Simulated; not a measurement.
# TiO: interstitial H, part 2 of 3

Aim: put interstitial H into a supercell of TiO (P-62m host), relax it, and see where its spin, its levels and any extra charge sit.

DFT PBE, scalar-relativistic, plane waves, PAW. The steps go on from the part before.

### 4 The neutral defect

input.yaml

```yaml
crystal:
  lattice:
    - [7.483632, 4.320677, 0.0]
    - [-7.483632, 4.320677, 0.0]
    - [0.0, 0.0, 8.61994]
  atoms:
    - { symbol: Ti, position: [-0.0014611172, 0.3343425449, 0.1672070152] }
    - { symbol: Ti, position: [-0.0061561474, 0.3304191945, 0.500427365], spin: 0.2 }
    - { symbol: Ti, position: [-0.0014608963, 0.3343420934, 0.8336425133] }
    - { symbol: Ti, position: [0.3325165907, 0.0018478368, 0.1672654707] }
    - { symbol: Ti, position: [0.3327449402, 0.0016858326, 0.5004241766] }
    - { symbol: Ti, position: [0.3325157993, 0.0018470622, 0.8335850873] }
    - { symbol: Ti, position: [0.6660312286, 0.6685269218, 0.1667388242] }
    - { symbol: Ti, position: [0.6662227543, 0.6677398572, 0.5004258373] }
    - { symbol: Ti, position: [0.6660330106, 0.668528571, 0.8341151931] }
    - { symbol: Ti, position: [-0.0010587724, 0.668511511, 0.1667364728] }
    - { symbol: Ti, position: [-0.0019881374, 0.6677338918, 0.500424998], spin: 0.2 }
    - { symbol: Ti, position: [-0.0010558066, 0.6685137008, 0.8341177604] }
    - { symbol: Ti, position: [0.3323112836, 0.3343637985, 0.1671983043] }
    - { symbol: Ti, position: [0.3331058017, 0.3304267159, 0.5004266754] }
    - { symbol: Ti, position: [0.3323120879, 0.3343643843, 0.8336517336] }
    - { symbol: Ti, position: [0.6658229765, 0.0018525147, 0.1672641018] }
    - { symbol: Ti, position: [0.665370277, 0.0016281998, 0.5004242805] }
    - { symbol: Ti, position: [0.6658240316, 0.0018530543, 0.8335864511] }
    - { symbol: Ti, position: [-0.0011517269, 0.0012094596, 0.0004291388] }
    - { symbol: Ti, position: [-0.0014376921, 0.0006310906, 0.3339566876] }
    - { symbol: Ti, position: [-0.0014503517, 0.0006153632, 0.6668984829] }
    - { symbol: Ti, position: [0.332898778, 0.6693162694, 0.00041546] }
    - { symbol: Ti, position: [0.3332018421, 0.6699044628, 0.330783075], spin: 0.2 }
    - { symbol: Ti, position: [0.3332208988, 0.6699412547, 0.6700627411], spin: 0.2 }
    - { symbol: Ti, position: [0.6656249429, 0.3348001147, 0.0004307709] }
    - { symbol: Ti, position: [0.6660497635, 0.3355785213, 0.3335636678] }
    - { symbol: Ti, position: [0.6660500988, 0.335578169, 0.6673011842] }
    - { symbol: O, position: [0.0697234908, 0.53680262, 0.0004323755] }
    - { symbol: O, position: [0.0675747466, 0.5372412346, 0.3317270659], spin: 0.2 }
    - { symbol: O, position: [0.067585218, 0.5372489525, 0.6691317637], spin: 0.2 }
    - { symbol: O, position: [0.4028578652, 0.2034333763, 0.0004268227] }
    - { symbol: O, position: [0.4031220833, 0.2034866014, 0.3344395115] }
    - { symbol: O, position: [0.4031243681, 0.2034913716, 0.666415104] }
    - { symbol: O, position: [0.7360188256, 0.8702464388, 0.0004221552] }
    - { symbol: O, position: [0.735799406, 0.8699477869, 0.3338715216] }
    - { symbol: O, position: [0.7357927834, 0.8699421633, 0.6669783595] }
    - { symbol: O, position: [0.1307202131, 0.8702494632, 0.0004220074] }
    - { symbol: O, position: [0.1306272914, 0.8699289962, 0.3338570516] }
    - { symbol: O, position: [0.1306249235, 0.8699259667, 0.666992128] }
    - { symbol: O, position: [0.4635474975, 0.5368092587, 0.0004311776] }
    - { symbol: O, position: [0.4661536666, 0.5372667698, 0.3317599771] }
    - { symbol: O, position: [0.4661511468, 0.5372755278, 0.6691013967] }
    - { symbol: O, position: [0.7970441665, 0.2034250018, 0.0004257261] }
    - { symbol: O, position: [0.796874463, 0.2034634393, 0.3344388892] }
    - { symbol: O, position: [0.7968765409, 0.2034671415, 0.6664160168] }
    - { symbol: O, position: [0.1302718855, 0.2640576223, 0.0004236943] }
    - { symbol: O, position: [0.1296668588, 0.2628495618, 0.3341063431] }
    - { symbol: O, position: [0.1296667358, 0.2628489466, 0.6667312361] }
    - { symbol: O, position: [0.4641742494, 0.9318532318, 0.0004249658] }
    - { symbol: O, position: [0.4640751724, 0.9316631859, 0.3333309637] }
    - { symbol: O, position: [0.4640867783, 0.9316851444, 0.6675258519] }
    - { symbol: O, position: [0.7971902531, 0.5979248803, 0.0004272543] }
    - { symbol: O, position: [0.797421888, 0.5983771077, 0.3336275852] }
    - { symbol: O, position: [0.7974267261, 0.5983816451, 0.6672287396] }
    - { symbol: H, position: [0.257065024, 0.517641141, 0.5004539494], spin: 0.2 }
magnetization:
  spin_polarized: true
basis:
  ecutwfc: 420
  fft_grid_basis: typed
kpoints:
  mp_grid: { grid: [3, 3, 2] }
hamiltonian:
  xc: pbe
  pseudopotentials: { kind: paw }
scf:
  occupations: { method: gaussian, width: 0.05 }
output:
  forces: true
  stress: false
  eigenvalues: true
  bader: true
  write_density: true
  volumetric_format: npy
  populations: true
```

On the command line:

```
$ dft run input.yaml --threads 8 --pin off --max-ram 16384MiB --backend cpu --events-out ev --progress --plain --runs-dir out
```

Log:

```text
Warning: RAYON_NUM_THREADS=8 ignored (pool sized by the plan → 8); use --threads N
Engine: dft, aarch64-unknown-linux-gnu
Pseudopotentials: kind: paw
Pseudopotential: Ti, paw, valence charge 12, recommended cutoff 420 eV (normal), Ti.paw
Pseudopotential: O, paw, valence charge 6, recommended cutoff 420 eV (normal), O.paw
Pseudopotential: H, paw, valence charge 1, recommended cutoff 420 eV (normal), H.paw
Functional definition: PBE
  parameter kappa = 0.804
  parameter beta = 0.06672455060314922
  exchange = pbe_x(kappa = kappa, mu = beta*pi^2/3)
  correlation = pbe_c(beta = beta)
Crystal: 55 atoms, lattice volume = 557.440 Å³
Basis set: ecut = 420 eV, 10907 PW (Γ), exchange–correlation on 120×120×120 points (8 copies of the dense FFT grid, shifted against one another)
Bands: 300, of which v1, the nominal top of the filled ones, is band 244 counted from 1 (243 counted from 0)
Symmetry: 1 space group operations
Space group: P1 (ITA 1), of the structure as read, at distance tolerance 8.2e-5 Å
Magnetic group: BNS 1.1 (UNI 1), of the structure as read, at distance tolerance 8.2e-5 Å
k-points: 10 of 18 (time reversal used)
Non-local potential: Ti, projectors of the file, l = 0: 3, l = 1: 2, l = 2: 3, l = 3: 1
Non-local potential: O, projectors of the file, l = 0: 2, l = 1: 2, l = 2: 1
Non-local potential: H, projectors of the file, l = 0: 2, l = 1: 1
PAW form: soft (Blöchl's): semilocal exchange-correlation on the pseudo side does not see the compensation charge
PAW one-centre angular grid: Ti, 590 points (default); XC on 64 Gauss nodes
PAW one-centre angular grid: O, 110 points (default); XC on 64 Gauss nodes
PAW one-centre angular grid: H, 110 points (default); XC on 64 Gauss nodes
Initial density: superposition of atomic densities (chi_scale 0.1, normalization cell, long waves kept (reshape's long-wave potential 0.02 eV rms))
Starting moments: Σ|m| = 1.4 μB on 7 of 55 sites
Initial wavefunctions: pseudopotential atomic-orbital guess
Functional: x = pbe(κ = 0.804, μ = 0.2195149727645171), c = pbe(β = 0.06672455060314922)
SCF iter   1: F=—  HF=-82906.244651 eV  |F-HF|=—  |Δ(HF+E_count)|=         —  Δρ=5.69e-2 (↑5.69e-2 ↓5.59e-2)  dr2=1.13e2  dr2_m=1.40e-1  M=0.014 μB ∫|m|=0.215 μB  β_m=0.30  ethr=3.10e-3  ⟨swp⟩=5.2  Hψ=22733  notcnv=0
Mixer restart at iter 1: flushing history
preconditioner: auto → Resta (q_TF=auto, 2.668 Å⁻¹)  ε∞=9.2  [insulator: Δε(μ)=0.087 eV  Ē_g=9.054 eV  σ=0.050 eV  W_gap=0.67  n_scr=198 (ndim 8)  ℏωp=25.9 eV  f_vac=0.000  D(μ)=5.86/eV (n_scr^D=20)  ε∞_Penn≈9.2]
spin=Collinear: Resta preconditioning applied to the charge; magnetization (m = ρ↑ − ρ↓) channel mixes plain (no charge-response kernel on spin).
SCF iter   2: F=—  HF=-82895.686824 eV  |F-HF|=—  |Δ(HF+E_count)|=    1.06e1  Δρ=2.74e-2 (↑2.70e-2 ↓2.74e-2)  dr2=1.75e1  dr2_m=7.41e-2  M=0.052 μB ∫|m|=0.157 μB  β_m=0.29  ethr=3.10e-3  ⟨swp⟩=3.0  Hψ=11808  notcnv=0  defer=929
[... 1 line left out ...]
spin=Collinear: Kerker preconditioning applied to the charge; magnetization (m = ρ↑ − ρ↓) channel mixes plain (no charge-response kernel on spin).
[... 15 lines left out ...]
SCF iter  18: F=—  HF=-82898.552158 eV  |F-HF|=—  |Δ(HF+E_count)|=   7.65e-8  Δρ=2.76e-6 (↑2.76e-6 ↓2.76e-6)  dr2=3.10e-7  dr2_m=9.13e-12  M=0.000 μB ∫|m|=0.000 μB  β_m=0.56  ethr=2.82e-10  ⟨swp⟩=2.0  Hψ=6540  notcnv=0  defer=870
SCF iter  19: F=—  HF=-82898.552158 eV  |F-HF|=—  |Δ(HF+E_count)|=   2.26e-8  Δρ=1.57e-6 (↑1.55e-6 ↓1.57e-6)  dr2=9.69e-8  dr2_m=5.46e-12  M=0.000 μB ∫|m|=0.000 μB  β_m=0.61  ethr=6.37e-11  ⟨swp⟩=2.0  Hψ=7946  notcnv=0  defer=870
SCF iter  20: F=-82898.552158 eV  HF=-82898.552158 eV  |F-HF|=4.76e-8  |Δ(HF+E_count)|=   1.25e-8  Δρ=1.22e-6 (↑1.22e-6 ↓1.22e-6)  dr2=5.80e-8  dr2_m=1.77e-12  M=0.000 μB ∫|m|=0.000 μB  ethr=1.99e-11  ⟨swp⟩=12.6  Hψ=25971  notcnv=0
SCF 1 converged in 20 iterations: F = -82898.552158 eV  dr2 = 5.80e-8
WARN: the starting moments were not kept: the SCF closed with an absolute magnetisation of 6.8e-6 μB, where they sum to 1.4 μB in size (7 sites). That is at most 0.1 of that sum. Measured as dr2_m measures the in/out step, that magnetisation stands 1.3e-12 eV from none, at or under the dr2_threshold of 1.0e-7 eV: it is no larger than a step whose dr2_m would equal this threshold. The system may hold no moment; this SCF shows only that its start led to no more than that. To try another start: raise the starting moments (crystal.atoms[].spin, magnetization.per_species, magnetization.initial_magnetization, or on a non-collinear deck that types none of these the spinor_matrix: blocks that start its atoms; where the total moment is fixed, keep their sum and leave initial_magnetization as it is; typed ones take the place of any that the run laid by itself, positive ones on a crystal's lanthanoids without a Hubbard term where scf.initial_density.shell_occupations: [] is typed) or, if the notice of its spin-set hold's release reads "site moments contracting" or "site moments show no strong build", lengthen the hold (scf.mixing.spin_hold: { on: { confirm: 4 } }). Each may lead to a state that holds a moment. A second SCF, from the converged charge density, with the starting moments and any scf.initial_density.shell_occupations laid on it anew, would have followed, and was not run: the deck does not ask for one (magnetization.retry_lost_moments is false, the default). To let it run, set magnetization.retry_lost_moments: true and run the deck again, where that key's refused combinations let it; where memory then withholds it, that run's warning says so.
SCF converged after 20 iterations
Magnetization: 0.0000 μB (243.5000 up, 243.5000 down)
Absolute magnetization: 0.0000 μB (∫|ρ↑−ρ↓|, with the PAW one-centre terms)
Spin contamination: 0.0000 ħ² per cell (⟨S²⟩ above its minimum at these occupations)
Per-site moments (μB) at R_I (Å): [(1.7434311520648672e-8, 0.8647960415463395), (-3.6058625972578915e-8, 0.8363935819657641), (1.0081842471379558e-7, 0.8647890002443916), (-4.45507919594968e-8, 0.865154229683872), (2.1698448483718512e-7, 0.8650123946834797), (4.508722002517873e-8, 0.8651239944602679), (-5.684137445708881e-8, 0.8587663638887957), (1.6164487660897793e-7, 0.8644232619818364), (7.362168107830235e-9, 0.8587537423896904), (5.95057789680617e-8, 0.8587489232003659), (1.2451551074380132e-8, 0.8644924271514922), (9.133425956611541e-8, 0.8587391253519204), (-4.8505024297248376e-8, 0.8648949836594505), (1.582055526060072e-7, 0.8364749132776458), (6.776544155165513e-9, 0.8648824595188598), (-3.9482621479660926e-8, 0.8651666354428155), (1.6966929844618337e-7, 0.865119213717549), (1.320189943929791e-8, 0.865135268195776), (-1.3100750489282747e-7, 0.8113556364162935), (-1.4012139157722069e-8, 0.8094681307476081), (-1.0286504217804947e-7, 0.8095148254343889), (5.840405230998527e-7, 0.8104511385243711), (-2.9450571350866215e-7, 0.7647933933294699), (-3.526126324975634e-7, 0.7646890932615323), (-1.5877263724593085e-7, 0.8111615052908737), (-1.076790203192587e-8, 0.8112588078748709), (-1.0068240061189476e-7, 0.8112739105875927), (-6.501961816742466e-8, 0.8124283526363347), (1.8963462570138516e-7, 0.8199974178130467), (1.85368382472457e-7, 0.8200236793303761), (-6.259335622164263e-9, 0.8111615052908737), (-1.837429973296117e-8, 0.8116663448617317), (-1.5205830834484587e-8, 0.811660426651061), (5.757110294939191e-9, 0.8113556364162935), (-1.665448997944788e-8, 0.8111524862307428), (-1.3921377268860854e-8, 0.8111339211870054), (-4.956360455595751e-9, 0.8113633429210406), (-2.353803634547151e-8, 0.8111652107866547), (-2.064445571183553e-8, 0.8111578975945473), (-5.522760393682904e-8, 0.812368018834808), (9.987236732216582e-9, 0.8198819119491318), (8.968028310990139e-9, 0.8199015576401979), (-6.841858594473425e-9, 0.8112456477534162), (-1.368504612222308e-8, 0.8117038560688697), (-1.2138927807619479e-8, 0.8116968264710894), (-4.20777310528034e-9, 0.8114118124432418), (-2.028363879843075e-8, 0.8094681307476081), (-1.8099013075228113e-8, 0.8095148254343889), (-5.346933164240693e-8, 0.8104511385243711), (2.124784847844453e-8, 0.8080994994592354), (2.1138046311147718e-8, 0.8080532741073225), (-1.0751265129035628e-8, 0.8122656850358394), (-1.9849300540321583e-8, 0.8112588078748709), (-1.837864010472143e-8, 0.8112739105875927), (1.1543255931188296e-7, 0.7646890932615323)]
Free energy (F): -82898.552158 eV
Harris-Foulkes:  -82898.552158 eV  (|F-HF|=4.76e-8)
Internal energy: -82898.527742 eV  (E = F + TS)
E sigma→0 (E₀):  -82898.539950 eV
Entropy (-TS):   -0.024417 eV (-0.444 meV/atom)
Fermi energy:    16.155843 eV
--- Per-component energies (eV) ---
  E_band       = -3263.671344
  E_kinetic    = 12200.376206
  E_local      = -27001.635643  (includes V_loc(G=0)·N_el)
  E_nonlocal   = 1496.708806
  E_hartree    = 10759.981682
  E_xc         = -4673.687925
  E_vxc        = -5904.826154  (∫ρ·V_xc dr)
  E_paw        = -32554.944377  (= ΣΔE_a)
  E_vpaw       = -5574.322355  (= ΣTr[D̂ρ^β])
  E_aug_tail   = 0.067815  (compensation charges beyond the density's cutoff)
  E_ewald      = -43125.394305
  E_smearing   = -0.024417  (= −TS)
  E_closure    = 0.000000  (closes the sum)
  Σ components = -82898.552158   (vs F -82898.552158, Δ=0.00e0)
--- Forces (eV/Å), atoms counted from 1 ---
  atom   1  Ti     0.00116326     0.00044422     0.00381345
  atom   2  Ti     0.00530612     0.00272830    -0.00012913
  atom   3  Ti     0.00117495     0.00090865    -0.00351201
  atom   4  Ti     0.00103812    -0.00039745     0.00421435
  atom   5  Ti    -0.00506920     0.00035878     0.00026544
  atom   6  Ti     0.00046021    -0.00003639    -0.00395778
  atom   7  Ti     0.00330686     0.00186908     0.00595000
  atom   8  Ti    -0.00162718    -0.00004610     0.00038685
  atom   9  Ti     0.00337416     0.00147590    -0.00595009
  atom  10  Ti    -0.00148652    -0.00041071     0.00503418
  atom  11  Ti     0.00092765     0.00068697     0.00047572
  atom  12  Ti    -0.00131671    -0.00078324    -0.00513247
  atom  13  Ti    -0.00146483    -0.00249010     0.00741834
  atom  14  Ti    -0.00765366    -0.00490299     0.00002584
  atom  15  Ti    -0.00183312    -0.00247511    -0.00718170
  atom  16  Ti    -0.00010655    -0.00156695     0.00443607
  atom  17  Ti     0.00177858     0.01130877     0.00015140
  atom  18  Ti    -0.00014877    -0.00111157    -0.00407867
  atom  19  Ti    -0.00125004     0.00249142    -0.00050459
  atom  20  Ti     0.00282147    -0.00457916     0.00536658
  atom  21  Ti     0.00214919    -0.00219188    -0.00594521
  atom  22  Ti    -0.00539887     0.00690301     0.00125422
  atom  23  Ti    -0.00142030    -0.00310196    -0.01211136
  atom  24  Ti     0.00008146    -0.00599806     0.01381398
  atom  25  Ti     0.00182986     0.00278331    -0.00034869
  atom  26  Ti     0.00015106    -0.00058956     0.00202241
  atom  27  Ti    -0.00023280    -0.00005479    -0.00291233
  atom  28  O     -0.00206915    -0.00157884    -0.00088759
  atom  29  O      0.00322873     0.00620284    -0.00005931
  atom  30  O      0.00269236     0.00603091    -0.00046423
  atom  31  O      0.00253517    -0.00041860    -0.00007328
  atom  32  O     -0.00111893    -0.00141110    -0.00583907
  atom  33  O     -0.00107047    -0.00179113     0.00567451
  atom  34  O     -0.00111886    -0.00161847     0.00055253
  atom  35  O     -0.00149443    -0.00098902    -0.00238886
  atom  36  O     -0.00182030    -0.00077465     0.00255235
  atom  37  O      0.00149956    -0.00113435     0.00054511
  atom  38  O      0.00045277     0.00236593    -0.00101810
  atom  39  O      0.00058082     0.00282435     0.00124444
  atom  40  O      0.00352613     0.00182651    -0.00078001
  atom  41  O     -0.00389108    -0.00084319    -0.00324763
  atom  42  O     -0.00324723    -0.00049676     0.00252448
  atom  43  O     -0.00123721    -0.00105186     0.00003331
  atom  44  O     -0.00055546    -0.00045389    -0.00443682
  atom  45  O     -0.00026179    -0.00060125     0.00425992
  atom  46  O     -0.00037198     0.00050960     0.00016644
  atom  47  O      0.00221783    -0.00061509    -0.00153452
  atom  48  O      0.00288729    -0.00179360     0.00327829
  atom  49  O     -0.00379924     0.00520687     0.00000145
  atom  50  O      0.00041467    -0.00169344    -0.00587106
  atom  51  O      0.00035394    -0.00182342     0.00488126
  atom  52  O      0.00037368    -0.00025328     0.00003855
  atom  53  O      0.00022689     0.00108557    -0.00321982
  atom  54  O      0.00029341     0.00045989     0.00305826
  atom  55  H      0.00422364    -0.00839957    -0.00185553
  max |Σ_I F_I| component: 6.64e-6 eV/Å
--- Band table (eV; the first three rows and the last of 20) ---
[... 4 lines left out ...]
--- Löwdin populations: 55 sites ---
  site symbol       q [e]    m [muB]
     0     Ti     11.2014     0.0000
     1     Ti     11.1477    -0.0000
     2     Ti     11.2014     0.0000
     3     Ti     11.2042    -0.0000
     4     Ti     11.2006     0.0000
     5     Ti     11.2042     0.0000
     6     Ti     11.1974    -0.0000
     7     Ti     11.1937     0.0000
     8     Ti     11.1974     0.0000
     9     Ti     11.1973     0.0000
    10     Ti     11.1937     0.0000
    11     Ti     11.1973     0.0000
    12     Ti     11.2014    -0.0000
    13     Ti     11.1477     0.0000
    14     Ti     11.2014     0.0000
    15     Ti     11.2042    -0.0000
    16     Ti     11.2005     0.0000
    17     Ti     11.2042     0.0000
    18     Ti     11.3737    -0.0000
    19     Ti     11.3715    -0.0000
    20     Ti     11.3715    -0.0000
    21     Ti     11.3691     0.0000
    22     Ti     11.3450    -0.0000
    23     Ti     11.3451    -0.0000
    24     Ti     11.3752    -0.0000
    25     Ti     11.3760    -0.0000
    26     Ti     11.3760    -0.0000
    27      O      6.6438    -0.0000
    28      O      6.6494     0.0000
    29      O      6.6495     0.0000
    30      O      6.6410    -0.0000
    31      O      6.6319    -0.0000
    32      O      6.6319    -0.0000
    33      O      6.6422     0.0000
    34      O      6.6435    -0.0000
    35      O      6.6435    -0.0000
    36      O      6.6422    -0.0000
    37      O      6.6436    -0.0000
    38      O      6.6436    -0.0000
    39      O      6.6437    -0.0000
    40      O      6.6494     0.0000
    41      O      6.6494     0.0000
    42      O      6.6411    -0.0000
    43      O      6.6319    -0.0000
    44      O      6.6319    -0.0000
    45      O      6.6434    -0.0000
    46      O      6.6490    -0.0000
    47      O      6.6491    -0.0000
    48      O      6.6409    -0.0000
    49      O      6.6361     0.0000
    50      O      6.6361     0.0000
    51      O      6.6409    -0.0000
    52      O      6.6392    -0.0000
    53      O      6.6392    -0.0000
    54      H      1.2236     0.0000
  spilling = 0.005442 (of n_electrons = 487.000000)
--- Bader charges: 55 sites ---
  site symbol  charge [e]  shift [e]    m [muB]
     0     Ti      1.4546     0.0001     0.0000
     1     Ti      1.5402     0.0002     0.0000
     2     Ti      1.4546     0.0001     0.0000
     3     Ti      1.4449     0.0001     0.0000
     4     Ti      1.4578     0.0001     0.0000
     5     Ti      1.4449     0.0001     0.0000
     6     Ti      1.4683     0.0002     0.0000
     7     Ti      1.4706     0.0001     0.0000
     8     Ti      1.4683     0.0002     0.0000
     9     Ti      1.4683     0.0002     0.0000
    10     Ti      1.4703     0.0001     0.0000
    11     Ti      1.4685     0.0002     0.0000
    12     Ti      1.4542     0.0001     0.0000
    13     Ti      1.5400     0.0002     0.0000
    14     Ti      1.4543     0.0001     0.0000
    15     Ti      1.4449     0.0001     0.0000
    16     Ti      1.4579     0.0001     0.0000
    17     Ti      1.4449     0.0001     0.0000
    18     Ti      1.1299     0.0018     0.0000
    19     Ti      1.1311     0.0019     0.0000
    20     Ti      1.1309     0.0019     0.0000
    21     Ti      1.1362     0.0018     0.0000
    22     Ti      1.2118     0.0015     0.0000
    23     Ti      1.2116     0.0015     0.0000
    24     Ti      1.1189     0.0018     0.0000
    25     Ti      1.1165     0.0018     0.0000
    26     Ti      1.1166     0.0018     0.0000
    27      O     -1.3412     0.0006     0.0000
    28      O     -1.3268     0.0005     0.0000
    29      O     -1.3268     0.0005     0.0000
    30      O     -1.3433     0.0007     0.0000
    31      O     -1.3421     0.0008     0.0000
    32      O     -1.3421     0.0008     0.0000
    33      O     -1.3443     0.0007     0.0000
    34      O     -1.3436     0.0007     0.0000
    35      O     -1.3436     0.0007     0.0000
    36      O     -1.3443     0.0007     0.0000
    37      O     -1.3436     0.0007     0.0000
    38      O     -1.3436     0.0007     0.0000
    39      O     -1.3412     0.0006     0.0000
    40      O     -1.3268     0.0005     0.0000
    41      O     -1.3268     0.0005     0.0000
    42      O     -1.3433     0.0007     0.0000
    43      O     -1.3421     0.0008     0.0000
    44      O     -1.3421     0.0008     0.0000
    45      O     -1.3437     0.0007     0.0000
    46      O     -1.3328     0.0006     0.0000
    47      O     -1.3328     0.0006     0.0000
    48      O     -1.3431     0.0007     0.0000
    49      O     -1.3434     0.0007     0.0000
    50      O     -1.3434     0.0007     0.0000
    51      O     -1.3442     0.0007     0.0000
    52      O     -1.3411     0.0007     0.0000
    53      O     -1.3411     0.0007     0.0000
    54      H     -0.5377     0.0000     0.0000
  estimated error of the sums over rays = 8.0e-4 e
```

It took 5.5 min on 8 threads of Arm Neoverse V1, shared host; peak memory 7.1 GiB.

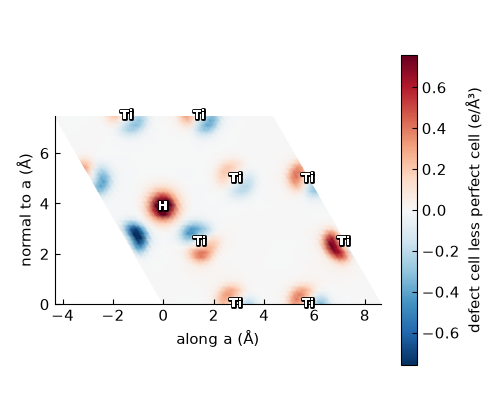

Density of the defect cell less that of the perfect one in a lattice plane of the grid's cell (edges 8.64 and 8.64 Å, at 0.500 of the third edge), which holds Ti and H; moved atoms show as pairs of gain and loss.

(Part 2 of 3 ends here.)
